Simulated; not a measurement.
# Run report: TlF, geometry relaxation

- system: TlF (2 atoms in the cell)
- method: DFT RPBE, scalar-relativistic, plane waves, PAW, no spin polarisation

The structure derives from an entry of the Crystallography Open Database. It belongs to a series of runs on one base structure; here: volume 25.124 Å³/atom. Figures and captions count atoms from 1; the log counts them from 0 in places.

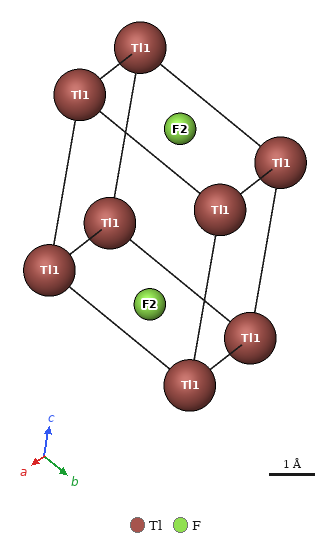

**Figure 1.** The starting structure (ball-and-stick view of the cell of the calculation, seen slightly off an axis; atoms are numbered from 1 in the order of the input). An atom can appear more than once, as a periodic image.

Input:
```yaml
crystal:
  lattice:
    - [-2.0694953743, 2.0694953743, 2.9330870341]
    - [2.0694953743, -2.0694953743, 2.9330870341]
    - [2.0694953743, 2.0694953743, -2.9330870341]
  atoms:
    - { symbol: Tl, position: [0.0, 0.0, 0.0] }
    - { symbol: F, position: [0.5, 0.5, 0.0] }
basis:
  ecutwfc: 420
  ecutrho_ratio: 4
kpoints:
  mp_grid: { grid: [8, 8, 8] }
hamiltonian:
  xc: rpbe
scf:
  occupations: { method: gaussian, width: 0.05 }
output:
  forces: true
  stress: true
  eigenvalues: true
relax:
  f_tol: 0.04
  max_steps: 40
  cell: { stress_tol: 0.4, fix: [volume] }
```

Hardware: 4 threads of Arm Neoverse V2, 24 GiB of memory available, shared host.

Launch command:
```bash
dft run input.yaml --threads 4 --pin off --max-ram 8192MiB --backend cpu --events-out ev --progress --plain --runs-dir out
```

What the program printed:
```
Engine: dft, aarch64-unknown-linux-gnu
Pseudopotentials: kind: paw
Pseudopotential: Tl, paw, valence charge 13, recommended cutoff 420 eV (normal), Tl.paw
Pseudopotential: F, paw, valence charge 7, recommended cutoff 420 eV (normal), F.paw
Functional definition: RPBE
  parameter kappa = 0.804
  parameter beta = 0.06672455060314922
  exchange = rpbe_x(kappa = kappa, mu = beta*pi^2/3)
  correlation = pbe_c(beta = beta)
Crystal: 2 atoms, lattice volume = 50.247 Å³
Basis set: ecut = 420 eV, 941 PW (Γ), exchange–correlation on 60×60×60 points (8 copies of the dense FFT grid, shifted against one another)
Bands: 14, of which v1, the nominal top of the filled ones, is band 10 counted from 1 (9 counted from 0)
Symmetry: 16 space group operations
Space group: I4/mmm (ITA 139), of the structure as read, at distance tolerance 3.7e-5 Å
k-points: 59 of 512
Non-local potential: Tl, projectors of the file, l = 0: 2, l = 1: 2, l = 2: 2, l = 3: 1
Non-local potential: F, projectors of the file, l = 0: 2, l = 1: 2, l = 2: 1
PAW form: soft (Blöchl's): semilocal exchange-correlation on the pseudo side does not see the compensation charge
PAW frozen core: Tl, regenerated for the run's functional, and the local potential with it (the file was generated under x = pbe(κ = 0.804, μ = 0.2195149727645171), c = pbe(β = 0.06672455060314922))
PAW frozen core: F, regenerated for the run's functional, and the local potential with it (the file was generated under x = pbe(κ = 0.804, μ = 0.2195149727645171), c = pbe(β = 0.06672455060314922))
PAW one-centre angular grid: Tl, 590 points (default); XC on 64 Gauss nodes
PAW one-centre angular grid: F, 110 points (default); XC on 64 Gauss nodes
Initial density: superposition of atomic densities (neutral atoms: chi_scale 0, normalization atom), corrected by the library's trained network
Initial wavefunctions: pseudopotential atomic-orbital guess
Functional: x = rpbe, c = pbe(β = 0.06672455060314922)
SCF iter   1: F=—  HF=-12270.305719 eV  |F-HF|=—  |Δ(HF+E_count)|=         —  Δρ=3.67e-3  dr2=7.73e-3  ethr=1.77e-3  ⟨swp⟩=6.0  Hψ=4485  notcnv=0
preconditioner: auto → none  [insulator: Δε(μ)=2.701 eV  Ē_g=14.916 eV  σ=0.050 eV  W_gap=1.00  n_scr=14 (ndim 8)  ℏωp=23.4 eV  f_vac=0.073  D(μ)=0.00/eV (n_scr^D=0)  ε∞_Penn≈3.5]
SCF iter   2: F=—  HF=-12270.303612 eV  |F-HF|=—  |Δ(HF+E_count)|=   2.11e-3  Δρ=2.96e-3  dr2=2.35e-3  ethr=3.86e-5  ⟨swp⟩=2.6  Hψ=2069  notcnv=0
SCF iter   3: F=—  HF=-12270.303179 eV  |F-HF|=—  |Δ(HF+E_count)|=   4.33e-4  Δρ=9.14e-4  dr2=4.21e-4  ethr=1.17e-5  ⟨swp⟩=2.0  Hψ=1461  notcnv=0
SCF iter   4: F=—  HF=-12270.303181 eV  |F-HF|=—  |Δ(HF+E_count)|=   1.39e-6  Δρ=3.47e-4  dr2=5.22e-5  ethr=2.11e-6  ⟨swp⟩=1.6  Hψ=1020  notcnv=0
SCF iter   5: F=—  HF=-12270.303204 eV  |F-HF|=—  |Δ(HF+E_count)|=   2.30e-5  Δρ=4.76e-5  dr2=1.07e-6  ethr=2.61e-7  ⟨swp⟩=2.5  Hψ=1263  notcnv=0
SCF iter   6: F=-12270.303205 eV  HF=-12270.303205 eV  |F-HF|=1.86e-8  |Δ(HF+E_count)|=   1.07e-6  Δρ=5.47e-6  dr2=1.52e-8  ethr=5.00e-10  ⟨swp⟩=4.0  Hψ=4151  notcnv=0
SCF 1 converged in 6 iterations: F = -12270.303205 eV  dr2 = 1.52e-8
  greatest PAW one-centre occupation: 0.969 electrons in one spin orbital (limit 2), on the Tl atom at site 0 (counted from 0), in its partial waves of l = 2
relax step   1: F+E_penalty+E_count = -12270.30320494 eV  Δ(F+E_penalty+E_count) = +0.000e0 eV  max|allowed force component| = 3.209e-29 eV/Å  Δτ_max = 0.0000 Å  P = +0.150 GPa  Ω = 50.247 Å³  fix = [volume]  reactions: volume +0.150 GPa  (6 SCF iters, dr2 threshold 1.00e-7 eV, accepted)
Initial density: handed on by an earlier stage of this run
Initial wavefunctions: pseudopotential atomic-orbital guess (no wavefunctions were taken with the density)
iter 1 solved again at ethr=4.37e-8 eV; its pass at ethr=3.10e-3 eV (dr2=8.75e-6 eV) is discarded
SCF iter   1: F=—  HF=-12270.303202 eV  |F-HF|=—  |Δ(HF+E_count)|=         —  Δρ=5.35e-6  dr2=1.45e-8  ethr=4.37e-8  ⟨swp⟩=3.0  Hψ=6997  notcnv=0
preconditioner: auto → none  [insulator: Δε(μ)=2.657 eV  Ē_g=14.864 eV  σ=0.050 eV  W_gap=1.00  n_scr=14 (ndim 8)  ℏωp=23.4 eV  f_vac=0.074  D(μ)=0.00/eV (n_scr^D=0)  ε∞_Penn≈3.5]
SCF iter   2: F=—  HF=-12270.303205 eV  |F-HF|=—  |Δ(HF+E_count)|=   3.10e-6  Δρ=4.45e-6  dr2=5.27e-9  ethr=7.27e-11  ⟨swp⟩=2.0  Hψ=1416  notcnv=0
SCF iter   3: F=—  HF=-12270.303205 eV  |F-HF|=—  |Δ(HF+E_count)|=   6.09e-9  Δρ=2.52e-6  dr2=3.29e-9  ethr=2.64e-11  ⟨swp⟩=2.0  Hψ=1416  notcnv=0
SCF iter   4: F=-12270.303205 eV  HF=-12270.303205 eV  |F-HF|=6.73e-11  |Δ(HF+E_count)|=   3.69e-9  Δρ=1.47e-7  dr2=9.03e-12  ethr=6.40e-12  ⟨swp⟩=2.2  Hψ=2972  notcnv=0
SCF 2 converged in 4 iterations: F = -12270.303205 eV  dr2 = 9.03e-12
relax step   2: F+E_penalty+E_count = -12270.30320495 eV  Δ(F+E_penalty+E_count) = -9.466e-9 eV  max|allowed force component| = 3.196e-29 eV/Å  Δτ_max = 0.0000 Å  P = +0.150 GPa  Ω = 50.247 Å³  fix = [volume]  reactions: volume +0.150 GPa  stress off target by 2.33e-2 GPa on what of the cell is left free  SCF on the basis re-selected at this cell (its energy is not comparable with the rows above)  (4 SCF iters)
```

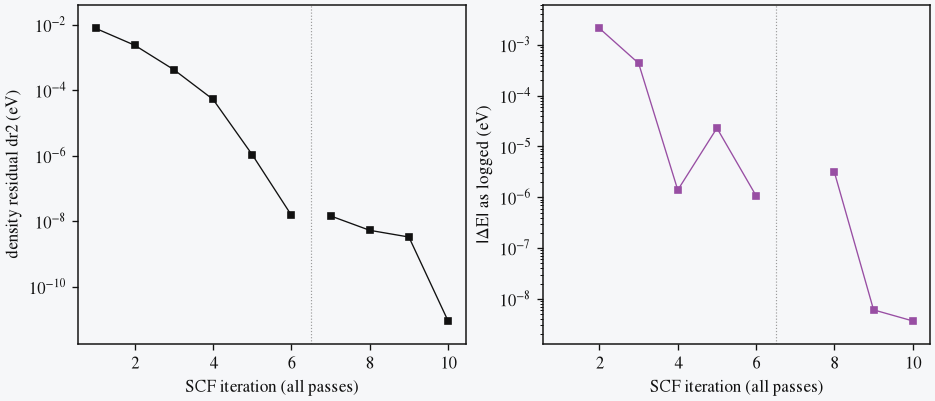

**Figure 2.** Convergence of the self-consistent field: density residual dr2 and size of the energy change against the SCF iteration. The dotted lines part the SCF passes of the relaxation: geometry steps, rejected trials and re-solves on a re-selected basis. The passes take 6 and 4 iterations.

```
basis re-selected at this cell: Δ(F+E_penalty+E_count) = -9.466e-9 eV, ΔP = -0.000 GPa vs the last step (what re-selecting the basis moved, of the pressure what is left beyond the Pulay correction that the steps carried, after the strain that the cell walked since its last selection, with what the two solves' SCF thresholds leave and, on support functions, any second-order correction that the steps lacked; it is no measure of the basis error at this ecutwfc). This SCF's stress stands 2.33e-2 GPa from its target on what of the cell is left free (relax.cell.stress_tol is 4.00e-1 GPa) and its largest allowed force component is 3.20e-29 eV/Å (relax.f_tol is 4.00e-2 eV/Å): within both
SCF converged after 4 iterations
Free energy (F): -12270.303205 eV
Harris-Foulkes:  -12270.303205 eV  (|F-HF|=6.73e-11)
Internal energy: -12270.303205 eV  (E = F + TS)
E sigma→0 (E₀):  -12270.303205 eV
Fermi energy:    5.136287 eV
--- Per-component energies (eV) ---
  E_band       = -73.682144
  E_kinetic    = 537.307669
  E_local      = -1647.263181  (includes V_loc(G=0)·N_el)
  E_nonlocal   = 389.970843
  E_hartree    = 612.123336
  E_xc         = -312.363010
  E_vxc        = -244.608825  (∫ρ·V_xc dr)
  E_paw        = -10377.870942  (= ΣΔE_a)
  E_vpaw       = -333.337419  (= ΣTr[D̂ρ^β])
  E_aug_tail   = 0.002084  (compensation charges beyond the density's cutoff)
  E_ewald      = -1472.286212
  E_core_change = 0.076209  (= ΣΔE_core)
  E_smearing   = -0.000000  (= −TS)
  E_closure    = 0.000000  (closes the sum)
  Σ components = -12270.303205   (vs F -12270.303205, Δ=0.00e0)
--- Forces (eV/Å), atoms counted from 1 ---
  atom   1  Tl    -0.00000000    -0.00000000     0.00000000
  atom   2  F      0.00000000     0.00000000     0.00000000
  max |Σ_I F_I| component: 6.12e-29 eV/Å
--- Stress (GPa, compression-positive) ---
        0.161777      -0.000000      -0.000000
       -0.000000       0.161777       0.000000
       -0.000000      -0.000000       0.126850
  P = ⅓ Tr σ = 0.1501 GPa (1.501 kbar)
--- Band table (eV; the first three rows and the last of 59) ---
  k-point 0: bands = ["-16.4380", "-5.5554", "-5.5554", "-5.5553", "-5.4660", "-5.4634", "-0.4831", "2.1347", "2.1347", "2.1397", "12.8002", "12.8238", "12.8238", "16.5370"]
  k-point 1: bands = ["-16.4309", "-5.5638", "-5.5395", "-5.5392", "-5.4828", "-5.4583", "-0.4675", "2.1047", "2.1101", "2.4299", "11.2336", "12.2176", "12.2360", "15.0936"]
  k-point 2: bands = ["-16.4162", "-5.5843", "-5.5012", "-5.4993", "-5.4983", "-5.4412", "-0.2528", "2.0202", "2.0266", "2.8233", "9.1410", "11.3625", "11.3759", "13.9790"]
  k-point 58: bands = ["-16.4016", "-5.6125", "-5.4650", "-5.4373", "-5.4373", "-5.4157", "1.3251", "1.3405", "1.8755", "1.8755", "8.0437", "10.6817", "10.6817", "13.1246"]
--- Relaxed structure (1 steps of the walk, 1 accepted, 1 SCFs on fresh bases) ---
  F+E_penalty+E_count = -12270.30320495 eV   max|allowed force component| = 3.196e-29 eV/Å   (the final SCF, on the basis selected at the relaxed cell)
  cell:  # Å, volume = 50.2474 Å³
    - [-2.0694953743, 2.0694953743, 2.9330870341]
    - [2.0694953743, -2.0694953743, 2.9330870341]
    - [2.0694953743, 2.0694953743, -2.9330870341]
  atoms:
    - { symbol: Tl, position: [0.0, 0.0, 0.0] }
    - { symbol: F, position: [0.5, 0.5, 0.0] }
```

Trajectory as extended XYZ (Å, eV, eV/Å), 2 frames, from step=1 to step=2:
```
2
Lattice="-2.0695 2.0695 2.9331 2.0695 -2.0695 2.9331 2.0695 2.0695 -2.9331" Properties=species:S:1:pos:R:3:forces:R:3 step=1 energy=-12270.30321 pressure_GPa=0.15
Tl    0.0000    0.0000    0.0000    0.0000   0.0000   0.0000
F     0.0000    0.0000    2.9331    0.0000   0.0000   0.0000
2
Lattice="-2.0695 2.0695 2.9331 2.0695 -2.0695 2.9331 2.0695 2.0695 -2.9331" Properties=species:S:1:pos:R:3:forces:R:3 step=2 energy=-12270.30321 pressure_GPa=0.15
Tl    0.0000    0.0000    0.0000    0.0000   0.0000   0.0000
F     0.0000    0.0000    2.9331    0.0000   0.0000   0.0000
```

Summary:

| quantity | value |
| --- | --- |
| outcome | converged |
| space group (tolerance 0.01 Å) | Fm-3m (225) |
| electrons treated | 20 |
| free energy | −12270.3032 eV |
| Fermi energy | 5.136 eV |
| gap on the k-point mesh | 2.66 eV |
| pressure | 0.15 GPa |
| final volume | 50.25 Å³ |
| largest force (length of the vector) at the end | under 0.001 eV/Å |
| final cell | a = 4.144 Å, b = 4.144 Å, c = 4.144 Å, α = 120.07°, β = 120.07°, γ = 89.88° |
| wall time | 1.4 s (CPU time 4.5 s) |
| peak memory | 0.35 GiB |

Spin–orbit coupling is left out, which matters for Tl.
